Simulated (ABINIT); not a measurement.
Run report: SrC2, G0W0 calculation (part 1 of 4)

The run: G0W0 calculation of SrC2 (3 atoms in the cell). Method and program: Kohn-Sham DFT of a periodic cell, LDA, HGH LDA, G0W0, no spin polarisation (ABINIT 10.8.3).

The structure derives from an entry of the Crystallography Open Database.

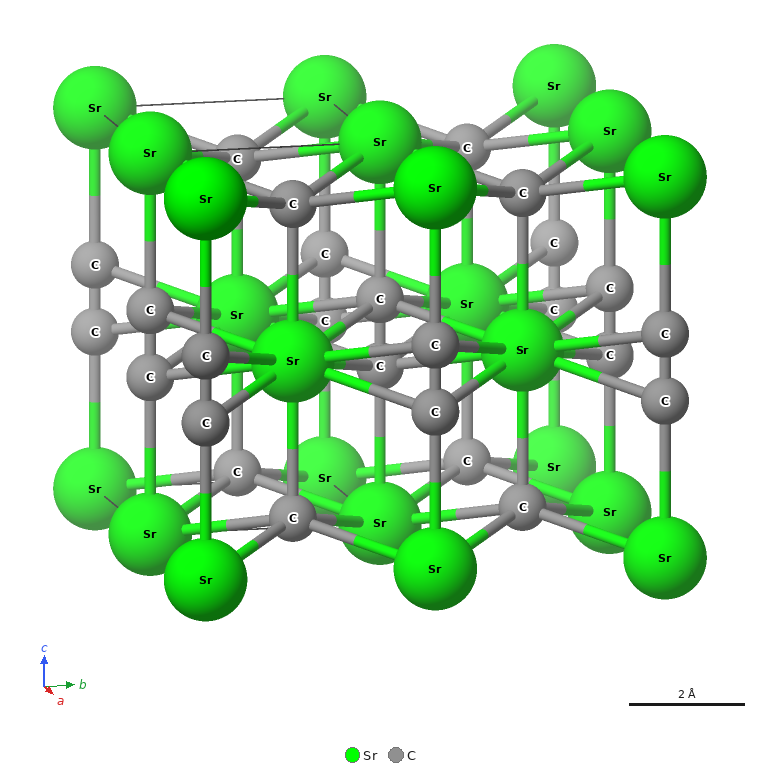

**Figure 1.** The structure as given in the input (ball-and-stick view of the cell 2 times as large as that of the calculation, set on its symmetry axes, repeated 2 × 2 × 1, seen slightly off an axis). An atom can appear more than once, as a periodic image. Near neighbours in the periodic cell (some may lie outside the picture): Sr has 10 C at 2.79 to 2.97 Å; C has 1 C at 1.19 Å and 5 Sr at 2.79 to 2.97 Å.

## Key numbers

| quantity | value |
| --- | --- |
| outcome | converged |
| space group (tolerance 0.01 Å) | I4/mmm (139) |
| electrons treated | 10 |
| quasiparticle gap | 3.99 eV |
| gap on the k-point mesh | 1.90 eV |
| hardware | 1 thread of Intel Xeon (Sapphire Rapids), 32 GiB of memory available, shared host |
| wall time | 33 min |
| peak memory | 3.7 GiB |

## Notes

Points of doubt noted for this run: cutoff too low for stress; k mesh coarse for many body.

## Input file
```
# Datasets
ndtset 4

# Pseudopotentials
pp_dirpath "./"
pseudos "Sr.hgh, C.hgh"

# Structure
acell 4.4618853913 4.4618853913 4.4618853913 Angstrom
rprim
    -0.4610494936     0.4610494936     0.7581996630
     0.4610494936    -0.4610494936     0.7581996630
     0.4610494936     0.4610494936    -0.7581996630
ntypat 2
znucl 38 6
natom 3
typat 1 2 2
xred
            0.0            0.0            0.0
   0.5880000000   0.5880000000            0.0
   0.4120000000   0.4120000000            0.0

# Plane-wave basis
ecut 45.0

# k points
kptopt 1
ngkpt 4 4 4
nshiftk 1
shiftk 0.0 0.0 0.0
istwfk *1

# Exchange and correlation
ixc 7

# Bands and occupations
occopt 1

# SCF cycle
nstep 80
diemac 6.0

# Output
iomode 3
prteig 0
prtebands 0

# Dataset 1: ground state
nband1 5
tolvrs1 1.0e-12
prtden1 1
prtwf1 0

# Dataset 2: empty bands at fixed density
iscf2 -2
getden2 1
nband2 89
nbdbuf2 8
tolwfr2 1.0e-12
nstep2 120
prtden2 0

# Dataset 3: screening
optdriver3 3
getwfk3 2
nband3 81
ecuteps3 6.0
ecutwfn3 27.0
inclvkb3 2
ppmodel3 1
gwcomp3 1
gwencomp3 2.0

# Dataset 4: self-energy
optdriver4 4
getwfk4 2
nband4 81
ecuteps4 6.0
ecutsigx4 45.0
ecutwfn4 45.0
symsigma4 1
getscr4 3
ppmodel4 1
gw_qprange4 2
gwcomp4 1
gwencomp4 2.0
```

Launch command:
```bash
abinit run.abi > log 2>&1
```

## What the program printed
```
.Version 10.8.3 of ABINIT
 DATASET    1 : space group I4/m m m (#139); Bravais tI (body-center tetrag.)
================================================================================
 Values of the parameters that define the memory need for DATASET  1.
     intxc =       0    ionmov =       0      iscf =       7    lmnmax =       6
     lnmax =       6     mgfft =      54  mpssoang =       3    mqgrid =    3001
     natom =       3  nloc_mem =       1    nspden =       1   nspinor =       1
    nsppol =       1      nsym =      16    n1xccc =       0    ntypat =       2
    occopt =       1   xclevel =       1
       mpw =        5615          nfft =      157464          nkpt =          13
================================================================================
================================================================================

 DATASET    2 : space group I4/m m m (#139); Bravais tI (body-center tetrag.)
================================================================================
 Values of the parameters that define the memory need for DATASET  2.
     intxc =       0    ionmov =       0      iscf =      -2    lmnmax =       6
     lnmax =       6     mgfft =      54  mpssoang =       3    mqgrid =    3001
     natom =       3  nloc_mem =       1    nspden =       1   nspinor =       1
    nsppol =       1      nsym =      16    n1xccc =       0    ntypat =       2
    occopt =       1   xclevel =       1
       mpw =        5615          nfft =      157464          nkpt =          13
================================================================================
================================================================================

 DATASET    3 : space group I4/m m m (#139); Bravais tI (body-center tetrag.)
================================================================================
 Values of the parameters that define the memory need for DATASET  3.
     intxc =       0    ionmov =       0      iscf =       7    lmnmax =       6
     lnmax =       6     mgfft =      40  mpssoang =       3    mqgrid =    3001
     natom =       3  nloc_mem =       1    nspden =       1   nspinor =       1
    nsppol =       1      nsym =      16    n1xccc =       0    ntypat =       2
    occopt =       1   xclevel =       1
       mpw =        2618          nfft =       64000          nkpt =          13
================================================================================
================================================================================

 DATASET    4 : space group I4/m m m (#139); Bravais tI (body-center tetrag.)
================================================================================
 Values of the parameters that define the memory need for DATASET  4.
     intxc =       0    ionmov =       0      iscf =       7    lmnmax =       6
     lnmax =       6     mgfft =      54  mpssoang =       3    mqgrid =    3001
     natom =       3  nloc_mem =       1    nspden =       1   nspinor =       1
    nsppol =       1      nsym =      16    n1xccc =       0    ntypat =       2
    occopt =       1   xclevel =       1
       mpw =        5615          nfft =      157464          nkpt =          13
================================================================================
================================================================================

--------------------------------------------------------------------------------
------------- Echo of variables that govern the present computation ------------
--------------------------------------------------------------------------------
 -outvars: echo values of preprocessed input variables --------
            acell      8.4317413947E+00  8.4317413947E+00  8.4317413947E+00 Bohr
              amu      8.76200000E+01  1.20110000E+01
           diemac      6.00000000E+00
             ecut1     4.50000000E+01 Hartree
             ecut2     4.50000000E+01 Hartree
             ecut3     2.70000000E+01 Hartree
             ecut4     4.50000000E+01 Hartree
          ecuteps1     0.00000000E+00 Hartree
          ecuteps2     0.00000000E+00 Hartree
          ecuteps3     6.00000000E+00 Hartree
          ecuteps4     6.00000000E+00 Hartree
         ecutsigx1     0.00000000E+00 Hartree
         ecutsigx2     0.00000000E+00 Hartree
         ecutsigx3     0.00000000E+00 Hartree
         ecutsigx4     4.50000000E+01 Hartree
          ecutwfn1     0.00000000E+00 Hartree
          ecutwfn2     0.00000000E+00 Hartree
          ecutwfn3     2.70000000E+01 Hartree
          ecutwfn4     4.50000000E+01 Hartree
           getden1          0
           getden2          1
           getden3          0
           getden4          0
           getscr1          0
           getscr2          0
           getscr3          0
           getscr4          3
           getwfk1          0
           getwfk2          0
           getwfk3          2
           getwfk4          2
           gwcomp1          0
           gwcomp2          0
           gwcomp3          1
           gwcomp4          1
       gw_qprange1          0
       gw_qprange2          0
       gw_qprange3          0
       gw_qprange4          2
             iscf1          7
             iscf2         -2
             iscf3          7
             iscf4          7
              ixc           7
           jdtset        1    2    3    4
         kptrlatt        4    0    0      0    4    0      0    0    4
          kptrlen      3.10996008E+01
            natom           3
            nband1          5
            nband2         89
            nband3         81
            nband4         81
           nbdbuf1          0
           nbdbuf2          8
           nbdbuf3          0
           nbdbuf4          0
           ndtset           4
            ngfft1         54      54      54
            ngfft2         54      54      54
            ngfft3         40      40      40
            ngfft4         54      54      54
             nkpt          13
           npweps1          0
           npweps2          0
           npweps3        283
           npweps4        283
          npwsigx1          0
          npwsigx2          0
          npwsigx3          0
          npwsigx4       5615
            nstep1         80
            nstep2        120
            nstep3         80
            nstep4         80
             nsym          16
           ntypat           2
        optdriver1          0
        optdriver2          0
        optdriver3          3
        optdriver4          4
           prtden1          1
           prtden2          0
           prtden3          1
           prtden4          1
        prtebands           0
           prteig           0
            prtwf1          0
            prtwf2          1
            prtwf3          1
            prtwf4          1
            rprim     -4.6104949360E-01  4.6104949360E-01  7.5819966300E-01
                       4.6104949360E-01 -4.6104949360E-01  7.5819966300E-01
                       4.6104949360E-01  4.6104949360E-01 -7.5819966300E-01
          spgroup         139
           tolvrs1     1.00000000E-12
           tolvrs2     0.00000000E+00
           tolvrs3     0.00000000E+00
           tolvrs4     0.00000000E+00
           tolwfr1     0.00000000E+00
           tolwfr2     1.00000000E-12
           tolwfr3     0.00000000E+00
           tolwfr4     0.00000000E+00
            typat      1  2  2
           xangst      0.0000000000E+00  0.0000000000E+00  0.0000000000E+00
                      -1.3912958424E-17 -1.1878456553E-17  3.9784080000E+00
                      -1.1324696783E-17 -6.7468388813E-18  2.7875920000E+00
            xcart      0.0000000000E+00  0.0000000000E+00  0.0000000000E+00
                      -2.6291681023E-17 -2.2447029684E-17  7.5181015372E+00
                      -2.1400575379E-17 -1.2749677701E-17  5.2677854308E+00
             xred      0.0000000000E+00  0.0000000000E+00  0.0000000000E+00
                       5.8800000000E-01  5.8800000000E-01 -6.2687249289E-18
                       4.1200000000E-01  4.1200000000E-01 -4.3923718890E-18
            znucl       38.00000    6.00000

================================================================================

 chkinp: Checking input parameters for consistency, jdtset=   1.

 chkinp: Checking input parameters for consistency, jdtset=   2.

 chkinp: Checking input parameters for consistency, jdtset=   3.

 chkinp: Checking input parameters for consistency, jdtset=   4.

================================================================================
== DATASET  1 ==================================================================

--- !DatasetInfo
iteration_state: {dtset: 1, }
dimensions: {natom: 3, nkpt: 13, mband: 5, nsppol: 1, nspinor: 1, nspden: 1, mpw: 5615, }
cutoff_energies: {ecut:  45.0, pawecutdg:  -1.0, }
electrons: {nelect:   1.00000000E+01, charge:   0.00000000E+00, occopt:   1.00000000E+00, tsmear:   1.00000000E-02, }
meta: {optdriver: 0, ionmov: 0, optcell: 0, iscf: 7, paral_kgb: 0, }
...

 Exchange-correlation functional for the present dataset will be:
  LDA: Perdew-Wang 92 LSD fit to Ceperley-Alder data - ixc=7
  J.P.Perdew and Y.Wang, PRB 45, 13244 (1992)

 Real(R)+Recip(G) space primitive vectors, cartesian coordinates (Bohr,Bohr^-1):
 R(1)= -3.8874501  3.8874501  6.3929435  G(1)=  0.0000000  0.1286190  0.0782112
 R(2)=  3.8874501 -3.8874501  6.3929435  G(2)=  0.1286190  0.0000000  0.0782112
 R(3)=  3.8874501  3.8874501 -6.3929435  G(3)=  0.1286190  0.1286190  0.0000000
 Unit cell volume ucvol=  3.8644751E+02 bohr^3
 Angles (23,13,12)=  1.25090300E+02  1.25090300E+02  8.13885196E+01 degrees

 getcut: wavevector=  0.0000  0.0000  0.0000  ngfft=  54  54  54
         ecut(hartree)=     45.000   => boxcut(ratio)=   2.12168

--- Pseudopotential description ------------------------------------------------
- pspini: atom type   1  psp file is ./Sr.hgh
  38.00000   2.00000     10605                znucl, zion, pspdat
    3    1    2    0      2001   0.00000      pspcod,pspxc,lmax,lloc,mmax,r2well

 pspatm : COMMENT -
  the projectors are not normalized,
  so that the KB energies are not consistent with
  definition in PRB44, 8503 (1991).
  However, this does not influence the results obtained hereafter.

- pspini: atom type   2  psp file is ./C.hgh
   6.00000   4.00000     10605                znucl, zion, pspdat
    3    1    1    0      2001   0.00000      pspcod,pspxc,lmax,lloc,mmax,r2well

 pspatm : COMMENT -
  the projectors are not normalized,
  so that the KB energies are not consistent with
  definition in PRB44, 8503 (1991).
  However, this does not influence the results obtained hereafter.

   2.05665944E+02                                ecore*ucvol(ha*bohr**3)
--------------------------------------------------------------------------------

================================================================================

--- !BeginCycle
iteration_state: {dtset: 1, }
solver: {iscf: 7, nstep: 80, nline: 4, wfoptalg: 0, }
tolerances: {tolvrs: 1.00E-12, }
...

     iter   Etot(hartree)      deltaE(h)  residm     vres2
 ETOT  1  -11.904675390475    -1.190E+01 1.713E-01 5.545E+02
 ETOT  2  -12.088267531274    -1.836E-01 4.838E-04 4.249E+01
 ETOT  3  -12.091263167797    -2.996E-03 2.256E-04 4.638E+00
 ETOT  4  -12.091415446723    -1.523E-04 1.536E-05 2.733E+00
 ETOT  5  -12.091662580569    -2.471E-04 2.301E-06 1.731E-02
 ETOT  6  -12.091664289297    -1.709E-06 1.518E-07 4.075E-04
 ETOT  7  -12.091664309621    -2.032E-08 4.397E-09 6.078E-05
 ETOT  8  -12.091664315255    -5.634E-09 6.373E-11 1.270E-06
 ETOT  9  -12.091664315365    -1.098E-10 3.579E-12 8.628E-08
 ETOT 10  -12.091664315374    -8.887E-12 4.228E-13 2.521E-10
 ETOT 11  -12.091664315374     2.380E-13 6.728E-14 9.916E-12
 ETOT 12  -12.091664315374    -1.172E-13 2.736E-15 8.857E-12
 ETOT 13  -12.091664315373     6.750E-13 3.493E-16 1.835E-13

 At SCF step   13       vres2   =  1.84E-13 < tolvrs=  1.00E-12 =>converged.

 Cartesian components of stress tensor (hartree/bohr^3)
  sigma(1 1)=  2.29120145E-04  sigma(3 2)=  0.00000000E+00
  sigma(2 2)=  2.29120145E-04  sigma(3 1)=  0.00000000E+00
  sigma(3 3)= -3.13609714E-04  sigma(2 1)=  0.00000000E+00
```
